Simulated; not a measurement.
**Run report: AsH6O (charge +1), geometry relaxation**

System: AsH6O, charge +1, SMILES [OH3+].[AsH3].
Method: RKS PBE-D4/def2-SVP.

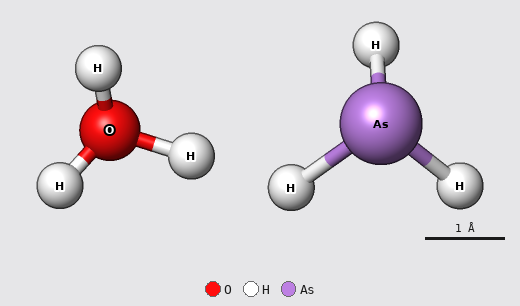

Fig. 1: The input geometry (ball-and-stick view, seen on its broad side).

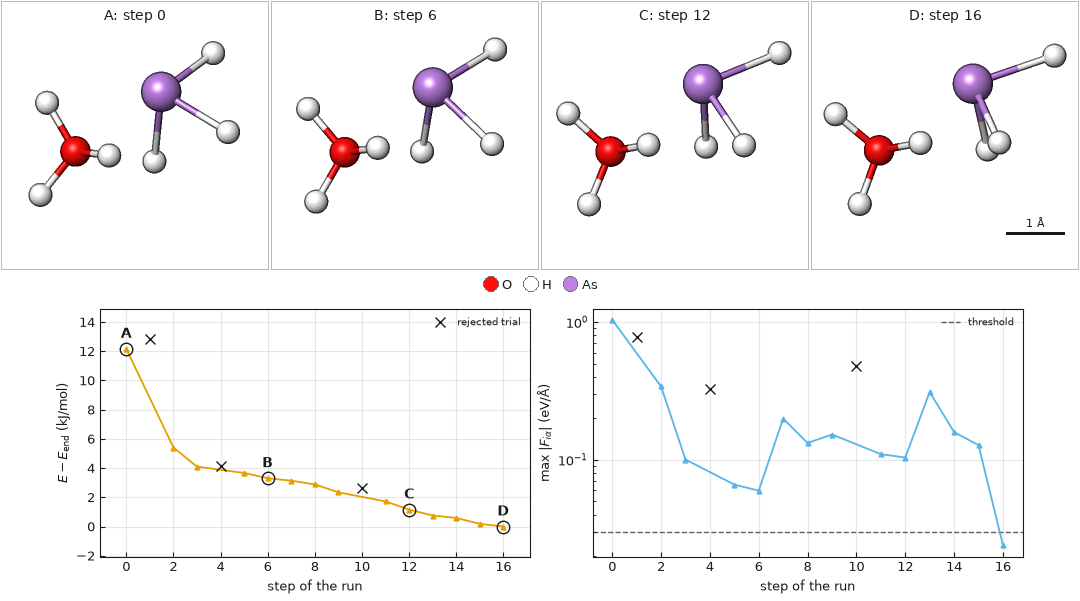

Fig. 2: Frames of the relaxation (ball-and-stick view, seen at a tilt) above the curves, on which the letters mark them (the first geometry is step 0 here and step 1 in the log).

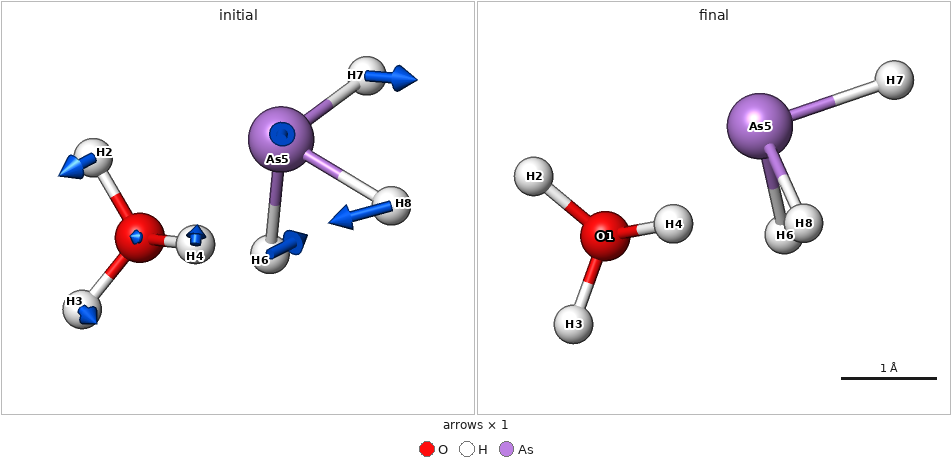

Fig. 3: Before (left) and after (right) the relaxation, at one scale (ball-and-stick view, seen at a tilt). The blue arrows give the displacements, at true length. After 16 geometry steps the energy has fallen by 12.2 kJ/mol. The largest force component goes from 1 to 0.024 eV/Å. The line search rejected the trial steps at points 1, 4, 10 (counted from 0) and went back. The largest move after the best rigid fit is that of H8, 0.70 Å. By element the largest moves are H 0.70 Å, As 0.39 Å, O 0.13 Å. Among the contacts that change: As5–H8 1.483 → 1.531 Å, As5–H7 1.498 → 1.531 Å, O1–H4 1.088 → 1.061 Å, As5–H6 1.603 → 1.592 Å. Among the angles that change: H7–As5–H8 90.5° → 94.6°. (Atoms are counted from 1 in the order of the input.)

These pictures come from the run below.

**The input**
```yaml
crystal:
  periodic: [false, false, false]
  atoms:
    - {symbol: O, position_ang: [-0.070300, -0.238000, -1.722700]}
    - {symbol: H, position_ang: [0.742900, 0.253400, -1.952200]}
    - {symbol: H, position_ang: [-0.799100, 0.016900, -2.321800]}
    - {symbol: H, position_ang: [-0.320800, -0.134700, -0.669000]}
    - {symbol: As, position_ang: [0.313000, 0.673600, 1.671800]}
    - {symbol: H, position_ang: [-0.633000, -0.091700, 0.627800]}
    - {symbol: H, position_ang: [1.224200, -0.513800, 1.600100]}
    - {symbol: H, position_ang: [-0.456900, 0.034300, 2.766000]}
basis:
  gaussian: {orbitals: def2-SVP}
total_charge: 1
hamiltonian: {xc: pbe, dispersion: d4}
relax: {f_tol: 0.03, max_steps: 250}
```

Run as:
```bash
dft run in.yaml --threads 4 --pin off --events-out ev --progress --plain --max-ram 9574MiB
```

**Log**
```
Functional definition: PBE
  name "PBE"
  cite "Perdew, Burke & Ernzerhof, Phys. Rev. Lett. 77, 3865 (1996) doi:10.1103/PhysRevLett.77.3865"
  parent pbe
  parameter kappa = 0.804
  parameter beta = 0.06672455060314922
  exchange = pbe_x(kappa = kappa, mu = beta*pi^2/3)
  correlation = pbe_c(beta = beta)
854 factors; their error is unknown
mean field evaluation 1: about -62947.1446 eV, gradient 7.4e1 eV
mean field evaluation 2: about -62929.1819 eV, gradient 1.2e2 eV
mean field evaluation 4: about -62956.5995 eV, gradient 4.6e0 eV
mean field evaluation 8: about -62956.6593 eV, gradient 6.8e-2 eV
mean field evaluation 16: about -62956.6134 eV, gradient 3.0e-5 eV
mean field -62956.61337847 eV, -2313.6128681335 hartree, gradient 3.0e-5 eV, S^2 0.000000; 0 other end points of the search recorded, 0 dependent functions left out
the calculation of the forces begins
reference -62956.61340637 eV, -2313.6128691589 hartree; 23, 23 occupied and 53, 53 virtual orbitals, 854 factors
relax step   1: F+E_penalty+E_count = -62956.67780950 eV  Δ(F+E_penalty+E_count) = +0.000e0 eV  max|allowed force component| = 1.039e0 eV/Å  Δτ_max = 0.0000 Å  (25 SCF iters, accepted)
these checks for a lower state are left out or cut short: starts, cluster_reference, orbital_swaps, neighbouring_geometries, increment
854 factors; their error is unknown
mean field -62956.60123700 eV, -2313.6124219428 hartree, gradient 2.4e-5 eV, S^2 0.000000; 0 other end points of the search recorded, 0 dependent functions left out
[... from here on the field's lines of each further geometry are left out, up to the last ...]
relax step   2: F+E_penalty+E_count = -62956.67049075 eV  Δ(F+E_penalty+E_count) = +7.319e-3 eV  max|allowed force component| = 7.842e-1 eV/Å  Δτ_max = 0.1948 Å  (27 SCF iters, rejected (line search))
relax step   3: F+E_penalty+E_count = -62956.74782204 eV  Δ(F+E_penalty+E_count) = -7.001e-2 eV  max|allowed force component| = 3.409e-1 eV/Å  Δτ_max = 0.0965 Å  (26 SCF iters, accepted)
relax step   4: F+E_penalty+E_count = -62956.76140099 eV  Δ(F+E_penalty+E_count) = -1.358e-2 eV  max|allowed force component| = 1.006e-1 eV/Å  Δτ_max = 0.0999 Å  (25 SCF iters, accepted)
relax step   5: F+E_penalty+E_count = -62956.76121694 eV  Δ(F+E_penalty+E_count) = +1.840e-4 eV  max|allowed force component| = 3.241e-1 eV/Å  Δτ_max = 0.1289 Å  (25 SCF iters, rejected (line search))
relax step   6: F+E_penalty+E_count = -62956.76586124 eV  Δ(F+E_penalty+E_count) = -4.460e-3 eV  max|allowed force component| = 6.607e-2 eV/Å  Δτ_max = 0.0645 Å  (26 SCF iters, accepted)
relax step   7: F+E_penalty+E_count = -62956.76962155 eV  Δ(F+E_penalty+E_count) = -3.760e-3 eV  max|allowed force component| = 5.980e-2 eV/Å  Δτ_max = 0.0740 Å  (25 SCF iters, accepted)
relax step   8: F+E_penalty+E_count = -62956.77137208 eV  Δ(F+E_penalty+E_count) = -1.751e-3 eV  max|allowed force component| = 1.994e-1 eV/Å  Δτ_max = 0.1098 Å  (25 SCF iters, accepted)
relax step   9: F+E_penalty+E_count = -62956.77400905 eV  Δ(F+E_penalty+E_count) = -2.637e-3 eV  max|allowed force component| = 1.325e-1 eV/Å  Δτ_max = 0.0316 Å  (27 SCF iters, accepted)
relax step  10: F+E_penalty+E_count = -62956.77963978 eV  Δ(F+E_penalty+E_count) = -5.631e-3 eV  max|allowed force component| = 1.527e-1 eV/Å  Δτ_max = 0.0895 Å  (26 SCF iters, accepted)
relax step  11: F+E_penalty+E_count = -62956.77684317 eV  Δ(F+E_penalty+E_count) = +2.797e-3 eV  max|allowed force component| = 4.825e-1 eV/Å  Δτ_max = 0.1951 Å  (26 SCF iters, rejected (line search))
relax step  12: F+E_penalty+E_count = -62956.78606502 eV  Δ(F+E_penalty+E_count) = -6.425e-3 eV  max|allowed force component| = 1.099e-1 eV/Å  Δτ_max = 0.0975 Å  (26 SCF iters, accepted)
relax step  13: F+E_penalty+E_count = -62956.79185179 eV  Δ(F+E_penalty+E_count) = -5.787e-3 eV  max|allowed force component| = 1.040e-1 eV/Å  Δτ_max = 0.0970 Å  (26 SCF iters, accepted)
relax step  14: F+E_penalty+E_count = -62956.79610418 eV  Δ(F+E_penalty+E_count) = -4.252e-3 eV  max|allowed force component| = 3.106e-1 eV/Å  Δτ_max = 0.1474 Å  (27 SCF iters, accepted)
relax step  15: F+E_penalty+E_count = -62956.79782078 eV  Δ(F+E_penalty+E_count) = -1.717e-3 eV  max|allowed force component| = 1.589e-1 eV/Å  Δτ_max = 0.0516 Å  (27 SCF iters, accepted)
relax step  16: F+E_penalty+E_count = -62956.80197813 eV  Δ(F+E_penalty+E_count) = -4.157e-3 eV  max|allowed force component| = 1.278e-1 eV/Å  Δτ_max = 0.0738 Å  (26 SCF iters, accepted)
the calculation of the forces begins
reference -62956.73695449 eV, -2313.6174094684 hartree; 23, 23 occupied and 53, 53 virtual orbitals, 854 factors
relax step  17: F+E_penalty+E_count = -62956.80388417 eV  Δ(F+E_penalty+E_count) = -1.906e-3 eV  max|allowed force component| = 2.397e-2 eV/Å  Δτ_max = 0.0292 Å  (27 SCF iters, accepted)
854 factors; their error is unknown
mean field -62956.73692586 eV, -2313.6174084165 hartree, gradient 2.1e-5 eV, S^2 0.000000; 1 other end points of the search recorded, 0 dependent functions left out
the calculation of the forces begins
reference -62956.73695449 eV, -2313.6174094684 hartree; 23, 23 occupied and 53, 53 virtual orbitals, 854 factors
Total energy: -62956.80391279 eV, -2313.6198701406 hartree
Atom 0 at    -0.067180    -0.104026    -1.739953 Å, force    -0.000206     0.003575    -0.023974 eV/Å
Atom 1 at     0.419900     0.700875    -2.042475 Å, force    -0.005259    -0.000832     0.001817 eV/Å
Atom 2 at    -0.980161    -0.109182    -2.117768 Å, force     0.002637     0.000109     0.002619 eV/Å
Atom 3 at    -0.079340    -0.163027    -0.681118 Å, force     0.000396    -0.004725    -0.004640 eV/Å
Atom 4 at     0.494447     0.487739     1.437367 Å, force     0.004353     0.005788    -0.007657 eV/Å
Atom 5 at    -0.268393    -0.641310     0.613128 Å, force    -0.001202     0.001359    -0.001342 eV/Å
Atom 6 at     1.201437    -0.660608     2.161761 Å, force     0.017095    -0.014106     0.017004 eV/Å
Atom 7 at    -0.720710     0.489538     2.369058 Å, force    -0.017813     0.008832     0.016173 eV/Å
Dipole moment:    -0.489066    -0.052403    -1.497578 e Å
```

**Trajectory as extended XYZ (Å, eV, eV/Å), 17 frames, from step=1 to step=17**
```
8
Properties=species:S:1:pos:R:3:forces:R:3 step=1 energy=-62956.67781
O    -0.0703   -0.2380   -1.7227   -0.1467  -0.3704   1.0392
H     0.7429    0.2534   -1.9522    0.3768   0.2443  -0.0920
H    -0.7991    0.0169   -2.3218   -0.4166   0.1431  -0.2267
H    -0.3208   -0.1347   -0.6690    0.1509   0.0107  -0.4666
As    0.3130    0.6736    1.6718    0.1676   1.0039  -0.7922
H    -0.6330   -0.0917    0.6278   -0.0427   0.0136  -0.1382
H     1.2242   -0.5138    1.6001    0.5809  -0.5797  -0.0046
H    -0.4569    0.0343    2.7660   -0.6703  -0.4656   0.6812
8
Properties=species:S:1:pos:R:3:forces:R:3 step=2 energy=-62956.67049 accepted=F
O    -0.0661   -0.2364   -1.5838    0.4502   0.0109  -0.7842
H     0.7453    0.2221   -1.9213   -0.2104  -0.1011  -0.0509
H    -0.8472    0.0001   -2.1396    0.0318   0.0346   0.0293
H    -0.2194   -0.0438   -0.5298   -0.1538  -0.0574  -0.1263
As    0.3114    0.6622    1.5423    0.0618   0.3809   0.1825
H    -0.6513   -0.0826    0.4971   -0.0875  -0.0360   0.7297
H     1.2835   -0.5250    1.5198   -0.0032  -0.1496  -0.0374
H    -0.5561    0.0034    2.6152   -0.0890  -0.0824   0.0573
8
Properties=species:S:1:pos:R:3:forces:R:3 step=3 energy=-62956.74782
O    -0.0773   -0.2402   -1.6770    0.0520  -0.1042   0.2123
H     0.7378    0.2396   -1.9534    0.0425   0.0469  -0.0408
H    -0.8309    0.0114   -2.2584   -0.1271   0.0572  -0.0339
H    -0.2881   -0.1000   -0.6225    0.0454  -0.0116  -0.2130
As    0.3255    0.6772    1.6370    0.0457   0.3409  -0.1944
H    -0.6072   -0.0801    0.5708   -0.0138   0.0126   0.1013
H     1.2698   -0.5223    1.5978    0.1654  -0.1937   0.0123
H    -0.5296    0.0146    2.7057   -0.2101  -0.1481   0.1563
8
Properties=species:S:1:pos:R:3:forces:R:3 step=4 energy=-62956.76140
O    -0.0710   -0.2419   -1.6931   -0.0569   0.0073  -0.0489
H     0.6965    0.2946   -2.0085   -0.0215  -0.0055   0.0128
H    -0.8759   -0.0080   -2.2174    0.0231  -0.0151   0.0105
H    -0.2425   -0.1102   -0.6405    0.0651   0.0159  -0.0397
As    0.3629    0.6765    1.6369   -0.0398  -0.0315   0.1006
H    -0.5524   -0.0887    0.5731    0.0051  -0.0233  -0.0324
H     1.2772   -0.5627    1.6889    0.0066  -0.0031  -0.0132
H    -0.5949    0.0404    2.6605    0.0183   0.0552   0.0103
8
Properties=species:S:1:pos:R:3:forces:R:3 step=5 energy=-62956.76122 accepted=F
O    -0.0686   -0.2383   -1.7333   -0.0851   0.2680  -0.1933
H     0.6483    0.3317   -2.1222   -0.2225  -0.1699   0.1263
H    -0.9355   -0.0273   -2.1778    0.3241  -0.0852   0.1634
H    -0.1493   -0.1053   -0.6707   -0.0693  -0.0072  -0.0979
As    0.3701    0.6596    1.6833    0.0105  -0.1396   0.1367
H    -0.4731   -0.0980    0.5541    0.0093  -0.0184   0.0065
H     1.2694   -0.5978    1.7837   -0.1042   0.1113   0.0346
H    -0.6614    0.0753    2.6829    0.1371   0.0409  -0.1763
8
Properties=species:S:1:pos:R:3:forces:R:3 step=6 energy=-62956.76586
O    -0.0797   -0.2393   -1.7145   -0.0452   0.0117  -0.0648
H     0.6721    0.3099   -2.0464   -0.0294  -0.0107   0.0160
H    -0.8997   -0.0197   -2.2214    0.0265  -0.0142   0.0148
H    -0.2296   -0.1095   -0.6598    0.0661   0.0217  -0.0201
As    0.3768    0.6708    1.6711   -0.0377  -0.0393   0.0395
H    -0.4926   -0.0859    0.5595    0.0043  -0.0067   0.0164
H     1.2793   -0.5758    1.7520   -0.0040   0.0036   0.0022
H    -0.6266    0.0494    2.6596    0.0195   0.0339  -0.0041
8
Properties=species:S:1:pos:R:3:forces:R:3 step=7 energy=-62956.76962
O    -0.0843   -0.2344   -1.7379   -0.0176   0.0555  -0.0271
H     0.6429    0.3280   -2.1034   -0.0528  -0.0318   0.0237
H    -0.9304   -0.0307   -2.2093    0.0598  -0.0186   0.0431
H    -0.1895   -0.1036   -0.6781    0.0047   0.0037  -0.0443
As    0.3876    0.6630    1.6970   -0.0227  -0.0421   0.0089
H    -0.4425   -0.0933    0.5530    0.0322  -0.0033   0.0139
H     1.2734   -0.5918    1.8240   -0.0081   0.0098  -0.0062
H    -0.6571    0.0629    2.6548    0.0045   0.0268  -0.0120
8
Properties=species:S:1:pos:R:3:forces:R:3 step=8 energy=-62956.77137
O    -0.0900   -0.2226   -1.7667   -0.0438   0.1713  -0.1098
H     0.5915    0.3800   -2.1643   -0.1549  -0.1224   0.0897
H    -0.9708   -0.0584   -2.1954    0.1994  -0.0364   0.1061
H    -0.1502   -0.1027   -0.7026   -0.0112   0.0017  -0.0542
As    0.4159    0.6477    1.7256   -0.0641  -0.1289  -0.0083
H    -0.3483   -0.1260    0.5430    0.0426   0.0218   0.0345
H     1.2652   -0.6267    1.9278   -0.0665   0.0637   0.0163
H    -0.7132    0.1088    2.6327    0.0984   0.0291  -0.0744
8
Properties=species:S:1:pos:R:3:forces:R:3 step=9 energy=-62956.77401
O    -0.0855   -0.2160   -1.7659   -0.0178   0.1109  -0.0922
H     0.5741    0.4065   -2.1651   -0.0902  -0.0761   0.0541
H    -0.9720   -0.0746   -2.1856    0.1137  -0.0219   0.0596
H    -0.1410   -0.1024   -0.7020   -0.0153  -0.0015  -0.0244
As    0.4231    0.6429    1.7093   -0.0357  -0.1325   0.0395
H    -0.3380   -0.1448    0.5365    0.0251   0.0026   0.0572
H     1.2494   -0.6392    1.9500   -0.0355   0.0696  -0.0153
H    -0.7101    0.1277    2.6229    0.0557   0.0490  -0.0785
8
Properties=species:S:1:pos:R:3:forces:R:3 step=10 energy=-62956.77964
O    -0.0770   -0.1954   -1.7650    0.0330   0.0630  -0.0483
H     0.5297    0.4833   -2.1532   -0.0486  -0.0458   0.0359
H    -0.9742   -0.1086   -2.1691   -0.0066  -0.0061  -0.0200
H    -0.1314   -0.1130   -0.6991    0.0254   0.0085   0.0032
As    0.4506    0.6227    1.6702   -0.0119  -0.1527   0.0571
H    -0.3049   -0.2210    0.5377    0.0043  -0.0167   0.0439
H     1.2313   -0.6697    2.0011   -0.0544   0.1045  -0.0193
H    -0.7241    0.2017    2.5773    0.0588   0.0454  -0.0526
8
Properties=species:S:1:pos:R:3:forces:R:3 step=11 energy=-62956.77684 accepted=F
O    -0.0565   -0.1480   -1.7712    0.0793   0.4423  -0.1495
H     0.4396    0.6427   -2.1379   -0.3364  -0.4825   0.2565
H    -0.9811   -0.1619   -2.1297    0.1794   0.0225  -0.0196
H    -0.0865   -0.1429   -0.6979    0.0688   0.0387  -0.0943
As    0.4904    0.5704    1.5748   -0.0638  -0.4578   0.2979
H    -0.2560   -0.4098    0.5436   -0.0080   0.0369   0.0936
H     1.1900   -0.7208    2.1086   -0.1682   0.3658  -0.1251
H    -0.7399    0.3704    2.5096    0.2489   0.0341  -0.2595
8
Properties=species:S:1:pos:R:3:forces:R:3 step=12 energy=-62956.78607
O    -0.0752   -0.1778   -1.7643    0.0111   0.0486   0.0204
H     0.5124    0.5219   -2.1423   -0.0274  -0.0218   0.0178
H    -0.9803   -0.0984   -2.1520   -0.0020  -0.0026  -0.0250
H    -0.1155   -0.1237   -0.6961    0.0111  -0.0051  -0.0108
As    0.4575    0.6036    1.6244   -0.0361  -0.1099  -0.0127
H    -0.2976   -0.3173    0.5509    0.0319   0.0056   0.0324
H     1.2265   -0.6667    2.0353   -0.0228   0.0513   0.0007
H    -0.7279    0.2584    2.5441    0.0342   0.0339  -0.0227
8
Properties=species:S:1:pos:R:3:forces:R:3 step=13 energy=-62956.79185
O    -0.0758   -0.1596   -1.7608   -0.0401   0.0413   0.0512
H     0.5008    0.5585   -2.1200   -0.0197  -0.0085   0.0157
H    -0.9800   -0.0909   -2.1531    0.0123  -0.0001  -0.0292
H    -0.1237   -0.1293   -0.6924    0.0523  -0.0246  -0.0312
As    0.4622    0.5788    1.5753   -0.0405  -0.1040  -0.0052
H    -0.2851   -0.4133    0.5586    0.0270   0.0269   0.0732
H     1.2271   -0.6614    2.0730   -0.0277   0.0476  -0.0164
H    -0.7255    0.3170    2.5194    0.0364   0.0214  -0.0582
8
Properties=species:S:1:pos:R:3:forces:R:3 step=14 energy=-62956.79610
O    -0.0752   -0.1316   -1.7542   -0.0274   0.0341   0.0755
H     0.4721    0.6281   -2.0767   -0.0598  -0.0746   0.0647
H    -0.9942   -0.0580   -2.1124    0.0592  -0.0039  -0.0014
H    -0.0854   -0.1881   -0.6825    0.0011   0.0655  -0.1285
As    0.4706    0.5476    1.4868   -0.0815  -0.3106   0.0895
H    -0.2711   -0.5583    0.5808    0.0654   0.1086   0.0675
H     1.2167   -0.6505    2.1153   -0.0578   0.1580  -0.0496
H    -0.7336    0.4109    2.4430    0.1008   0.0229  -0.1177
8
Properties=species:S:1:pos:R:3:forces:R:3 step=15 energy=-62956.79782
O    -0.0789   -0.1226   -1.7451   -0.1101   0.0882   0.0592
H     0.4559    0.6464   -2.0680   -0.0662  -0.0887   0.0754
H    -0.9889   -0.0818   -2.1319    0.0829  -0.0059  -0.0008
H    -0.1194   -0.1557   -0.6729    0.1239  -0.0053  -0.1421
As    0.4989    0.5216    1.4805   -0.1267  -0.1589   0.0840
H    -0.2512   -0.5778    0.5837    0.0591   0.0511   0.0493
H     1.2229   -0.6597    2.1584   -0.0898   0.0915  -0.0730
H    -0.7393    0.4297    2.3952    0.1269   0.0280  -0.0521
8
Properties=species:S:1:pos:R:3:forces:R:3 step=16 energy=-62956.80198
O    -0.0745   -0.1069   -1.7482   -0.0192   0.0175   0.0952
H     0.4320    0.6818   -2.0610    0.0075   0.0047   0.0078
H    -0.9842   -0.0952   -2.1334   -0.0095  -0.0081   0.0063
H    -0.0967   -0.1471   -0.6856    0.0383  -0.0370  -0.0720
As    0.4982    0.4929    1.4503   -0.0889  -0.1278   0.0557
H    -0.2614   -0.6417    0.6191    0.0439   0.0615  -0.0037
H     1.2131   -0.6570    2.1794   -0.0383   0.0614  -0.0547
H    -0.7265    0.4733    2.3793    0.0662   0.0276  -0.0345
8
Properties=species:S:1:pos:R:3:forces:R:3 step=17 energy=-62956.80388
O    -0.0672   -0.1040   -1.7400   -0.0002   0.0036  -0.0240
H     0.4199    0.7009   -2.0425   -0.0053  -0.0008   0.0018
H    -0.9802   -0.1092   -2.1178    0.0026   0.0001   0.0026
H    -0.0793   -0.1630   -0.6811    0.0004  -0.0047  -0.0046
As    0.4944    0.4877    1.4374    0.0044   0.0058  -0.0077
H    -0.2684   -0.6413    0.6131   -0.0012   0.0014  -0.0013
H     1.2014   -0.6606    2.1618    0.0171  -0.0141   0.0170
H    -0.7207    0.4895    2.3691   -0.0178   0.0088   0.0162
```

**Results in brief**

```csv
quantity,value
outcome,converged
total energy,−62956.8039 eV
mean-field energy,−62956.7370 eV
dispersion energy,−0.0670 eV
SCF solution under orbital rotations,stable
largest force (length of the vector) at the end,0.028 eV/Å
hardware,"4 threads of AMD EPYC, 15 GiB of memory available, shared host"
wall time,4.1 s (CPU time 13 s)
peak memory,0.16 GiB
```
